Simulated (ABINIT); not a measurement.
# G0W0 calculation, with input and output: BN (part 1 of 3)

System: BN (P6₃/mmc, 4 atoms in the cell).
Method: Kohn-Sham DFT of a periodic cell, PBE, PseudoDojo NC SR PBE v0.4.1 standard, G0W0, no spin polarisation (ABINIT 10.8.3).

The structure derives from an entry of the Crystallography Open Database.

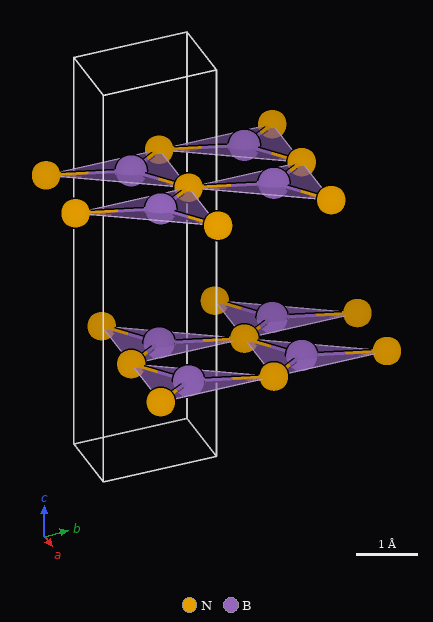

Fig. 1: The structure (polyhedral view of the cell of the calculation, repeated 2 × 2 × 1, seen slightly off an axis; polyhedra are completed across the faces of the cell).

### The input
```
# Datasets
ndtset 4

# Pseudopotentials
pp_dirpath "./"
pseudos "N.upf, B.upf"

# Structure
acell 3*1.0 Angstrom
rprim
     2.4982400000     0.0000000000     0.0000000000
    -1.2491200000     2.1635393048     0.0000000000
     0.0000000000     0.0000000000     6.6357000000
ntypat 2
znucl 7 5
natom 4
typat 1 1 2 2
xred
            2/3            1/3            1/4
            1/3            2/3            3/4
            2/3            1/3            3/4
            1/3            2/3            1/4

# Plane-wave basis
ecut 42.0

# k points
kptopt 1
ngkpt 7 7 2
nshiftk 1
shiftk 0.0 0.0 0.0
istwfk *1

# Exchange and correlation
ixc 11

# Bands and occupations
occopt 1

# SCF cycle
nstep 80
diemac 6.0

# Output
iomode 3
prteig 0
prtebands 0

# Dataset 1: ground state
nband1 8
tolvrs1 1.0e-12
prtden1 1
prtwf1 0

# Dataset 2: empty bands at fixed density
iscf2 -2
getden2 1
nband2 110
nbdbuf2 10
tolwfr2 1.0e-12
nstep2 120
prtden2 0

# Dataset 3: screening
optdriver3 3
getwfk3 2
nband3 100
ecuteps3 8.0
ecutwfn3 25.0
inclvkb3 2
ppmodel3 1
gwcomp3 1
gwencomp3 2.0

# Dataset 4: self-energy
optdriver4 4
getwfk4 2
nband4 100
ecuteps4 8.0
ecutsigx4 42.0
ecutwfn4 42.0
symsigma4 1
getscr4 3
ppmodel4 1
gw_qprange4 0
gwcomp4 1
gwencomp4 2.0
```

Run on 1 thread of INTEL XEON PLATINUM @ 2.10GHz (Emerald Rapids), 24 GiB of memory available, shared host.

Command:
```bash
abinit run.abi > log 2>&1
```

### The program's output
```
.Version 10.8.3 of ABINIT
 DATASET    1 : space group P6_3/m m c (#194); Bravais hP (primitive hexag.)
================================================================================
 Values of the parameters that define the memory need for DATASET  1.
     intxc =       0    ionmov =       0      iscf =       7    lmnmax =       4
     lnmax =       4     mgfft =      75  mpssoang =       2    mqgrid =    3659
     natom =       4  nloc_mem =       1    nspden =       1   nspinor =       1
    nsppol =       1      nsym =      24    n1xccc =    2501    ntypat =       2
    occopt =       1   xclevel =       2
       mpw =        3166          nfft =       67500          nkpt =          16
================================================================================
================================================================================

 DATASET    2 : space group P6_3/m m c (#194); Bravais hP (primitive hexag.)
================================================================================
 Values of the parameters that define the memory need for DATASET  2.
     intxc =       0    ionmov =       0      iscf =      -2    lmnmax =       4
     lnmax =       4     mgfft =      75  mpssoang =       2    mqgrid =    3659
     natom =       4  nloc_mem =       1    nspden =       1   nspinor =       1
    nsppol =       1      nsym =      24    n1xccc =    2501    ntypat =       2
    occopt =       1   xclevel =       2
       mpw =        3166          nfft =       67500          nkpt =          16
================================================================================
================================================================================

 DATASET    3 : space group P6_3/m m c (#194); Bravais hP (primitive hexag.)
================================================================================
 Values of the parameters that define the memory need for DATASET  3.
     intxc =       0    ionmov =       0      iscf =       7    lmnmax =       4
     lnmax =       4     mgfft =      60  mpssoang =       2    mqgrid =    3001
     natom =       4  nloc_mem =       1    nspden =       1   nspinor =       1
    nsppol =       1      nsym =      24    n1xccc =    2501    ntypat =       2
    occopt =       1   xclevel =       2
       mpw =        1480          nfft =       34560          nkpt =          16
================================================================================
================================================================================

 DATASET    4 : space group P6_3/m m c (#194); Bravais hP (primitive hexag.)
================================================================================
 Values of the parameters that define the memory need for DATASET  4.
     intxc =       0    ionmov =       0      iscf =       7    lmnmax =       4
     lnmax =       4     mgfft =      75  mpssoang =       2    mqgrid =    3659
     natom =       4  nloc_mem =       1    nspden =       1   nspinor =       1
    nsppol =       1      nsym =      24    n1xccc =    2501    ntypat =       2
    occopt =       1   xclevel =       2
       mpw =        3166          nfft =       67500          nkpt =          16
================================================================================
================================================================================

--------------------------------------------------------------------------------
------------- Echo of variables that govern the present computation ------------
--------------------------------------------------------------------------------
 -outvars: echo values of preprocessed input variables --------
            acell      1.8897261259E+00  1.8897261259E+00  1.8897261259E+00 Bohr
              amu      1.40067400E+01  1.08110000E+01
           diemac      6.00000000E+00
             ecut1     4.20000000E+01 Hartree
             ecut2     4.20000000E+01 Hartree
             ecut3     2.50000000E+01 Hartree
             ecut4     4.20000000E+01 Hartree
          ecuteps1     0.00000000E+00 Hartree
          ecuteps2     0.00000000E+00 Hartree
          ecuteps3     8.00000000E+00 Hartree
          ecuteps4     8.00000000E+00 Hartree
         ecutsigx1     0.00000000E+00 Hartree
         ecutsigx2     0.00000000E+00 Hartree
         ecutsigx3     0.00000000E+00 Hartree
         ecutsigx4     4.20000000E+01 Hartree
          ecutwfn1     0.00000000E+00 Hartree
          ecutwfn2     0.00000000E+00 Hartree
          ecutwfn3     2.50000000E+01 Hartree
          ecutwfn4     4.20000000E+01 Hartree
           getden1          0
           getden2          1
           getden3          0
           getden4          0
           getscr1          0
           getscr2          0
           getscr3          0
           getscr4          3
           getwfk1          0
           getwfk2          0
           getwfk3          2
           getwfk4          2
           gwcomp1          0
           gwcomp2          0
           gwcomp3          1
           gwcomp4          1
             iscf1          7
             iscf2         -2
             iscf3          7
             iscf4          7
              ixc          11
           jdtset        1    2    3    4
         kptrlatt        7    0    0      0    7    0      0    0    2
          kptrlen      2.50793113E+01
            natom           4
            nband1          8
            nband2        110
            nband3        100
            nband4        100
           nbdbuf1          0
           nbdbuf2         10
           nbdbuf3          0
           nbdbuf4          0
           ndtset           4
            ngfft1         30      30      75
            ngfft2         30      30      75
            ngfft3         24      24      60
            ngfft4         30      30      75
             nkpt          16
           npweps1          0
           npweps2          0
           npweps3        237
           npweps4        237
          npwsigx1          0
          npwsigx2          0
          npwsigx3          0
          npwsigx4       3097
            nstep1         80
            nstep2        120
            nstep3         80
            nstep4         80
             nsym          24
           ntypat           2
        optdriver1          0
        optdriver2          0
        optdriver3          3
        optdriver4          4
           prtden1          1
           prtden2          0
           prtden3          1
           prtden4          1
        prtebands           0
           prteig           0
            prtwf1          0
            prtwf2          1
            prtwf3          1
            prtwf4          1
            rprim      2.4982400000E+00  0.0000000000E+00  0.0000000000E+00
                      -1.2491200000E+00  2.1635393048E+00  0.0000000000E+00
                       0.0000000000E+00  0.0000000000E+00  6.6357000000E+00
          spgroup         194
           tolvrs1     1.00000000E-12
           tolvrs2     0.00000000E+00
           tolvrs3     0.00000000E+00
           tolvrs4     0.00000000E+00
           tolwfr1     0.00000000E+00
           tolwfr2     1.00000000E-12
           tolwfr3     0.00000000E+00
           tolwfr4     0.00000000E+00
            typat      1  1  2  2
           xangst      1.2491200000E+00  7.2117976827E-01  1.6589250000E+00
                       2.8915750897E-17  1.4423595365E+00  4.9767750000E+00
                       1.2491200000E+00  7.2117976827E-01  4.9767750000E+00
                       2.8915750897E-17  1.4423595365E+00  1.6589250000E+00
            xcart      2.3604946984E+00  1.3628322496E+00  3.1349139134E+00
                       5.4642849920E-17  2.7256644991E+00  9.4047417403E+00
                       2.3604946984E+00  1.3628322496E+00  9.4047417403E+00
                       5.4642849920E-17  2.7256644991E+00  3.1349139134E+00
             xred      6.6666666667E-01  3.3333333333E-01  2.5000000000E-01
                       3.3333333333E-01  6.6666666667E-01  7.5000000000E-01
                       6.6666666667E-01  3.3333333333E-01  7.5000000000E-01
                       3.3333333333E-01  6.6666666667E-01  2.5000000000E-01
            znucl        7.00000    5.00000

================================================================================

 chkinp: Checking input parameters for consistency, jdtset=   1.

 chkinp: Checking input parameters for consistency, jdtset=   2.

 chkinp: Checking input parameters for consistency, jdtset=   3.

 chkinp: Checking input parameters for consistency, jdtset=   4.

================================================================================
== DATASET  1 ==================================================================

--- !DatasetInfo
iteration_state: {dtset: 1, }
dimensions: {natom: 4, nkpt: 16, mband: 8, nsppol: 1, nspinor: 1, nspden: 1, mpw: 3166, }
cutoff_energies: {ecut:  42.0, pawecutdg:  -1.0, }
electrons: {nelect:   1.60000000E+01, charge:   0.00000000E+00, occopt:   1.00000000E+00, tsmear:   1.00000000E-02, }
meta: {optdriver: 0, ionmov: 0, optcell: 0, iscf: 7, paral_kgb: 0, }
...

 Exchange-correlation functional for the present dataset will be:
  GGA: Perdew-Burke-Ernzerhof functional - ixc=11
  J.P.Perdew, K.Burke, M.Ernzerhof, PRL 77, 3865 (1996)

 Real(R)+Recip(G) space primitive vectors, cartesian coordinates (Bohr,Bohr^-1):
 R(1)=  4.7209894  0.0000000  0.0000000  G(1)=  0.2118200  0.1222943  0.0000000
 R(2)= -2.3604947  4.0884967  0.0000000  G(2)=  0.0000000  0.2445887  0.0000000
 R(3)=  0.0000000  0.0000000 12.5396557  G(3)=  0.0000000  0.0000000  0.0797470
 Unit cell volume ucvol=  2.4203730E+02 bohr^3
 Angles (23,13,12)=  9.00000000E+01  9.00000000E+01  1.20000000E+02 degrees

 getcut: wavevector=  0.0000  0.0000  0.0000  ngfft=  30  30  75
         ecut(hartree)=     42.000   => boxcut(ratio)=   2.02282

--- Pseudopotential description ------------------------------------------------
- pspini: atom type   1  psp file is ./N.upf
   7.00000   5.00000  171031                  znucl, zion, pspdat
12 -101130 1 -1 1058                          pspcod,pspxc,lmax,lloc,mmax
     nproj     2     2

- pspini: atom type   2  psp file is ./B.upf
   5.00000   3.00000  171031                  znucl, zion, pspdat
12 -101130 1 -1 1534                          pspcod,pspxc,lmax,lloc,mmax
     nproj     2     2

   2.75143196E+02                                ecore*ucvol(ha*bohr**3)
--------------------------------------------------------------------------------

================================================================================

--- !BeginCycle
iteration_state: {dtset: 1, }
solver: {iscf: 7, nstep: 80, nline: 4, wfoptalg: 0, }
tolerances: {tolvrs: 1.00E-12, }
...

     iter   Etot(hartree)      deltaE(h)  residm     vres2
 ETOT  1  -26.651345411041    -2.665E+01 1.801E-01 6.769E+02
 ETOT  2  -26.748267851702    -9.692E-02 5.537E-04 2.133E+02
 ETOT  3  -26.809805886575    -6.154E-02 7.721E-04 2.024E+01
 ETOT  4  -26.814715412782    -4.910E-03 4.278E-05 1.237E-01
 ETOT  5  -26.814727944893    -1.253E-05 1.895E-06 4.259E-03
 ETOT  6  -26.814728367863    -4.230E-07 1.132E-08 3.196E-04
 ETOT  7  -26.814728448923    -8.106E-08 6.521E-10 2.248E-06
 ETOT  8  -26.814728449546    -6.234E-10 4.050E-11 2.077E-08
 ETOT  9  -26.814728449552    -5.986E-12 1.540E-12 7.417E-10
 ETOT 10  -26.814728449553    -7.816E-13 1.121E-13 7.988E-12
 ETOT 11  -26.814728449552     6.324E-13 2.785E-15 8.356E-13

 At SCF step   11       vres2   =  8.36E-13 < tolvrs=  1.00E-12 =>converged.

 Cartesian components of stress tensor (hartree/bohr^3)
  sigma(1 1)= -1.91563503E-04  sigma(3 2)=  0.00000000E+00
  sigma(2 2)= -1.91563503E-04  sigma(3 1)=  0.00000000E+00
  sigma(3 3)= -1.02294489E-04  sigma(2 1)=  0.00000000E+00
```
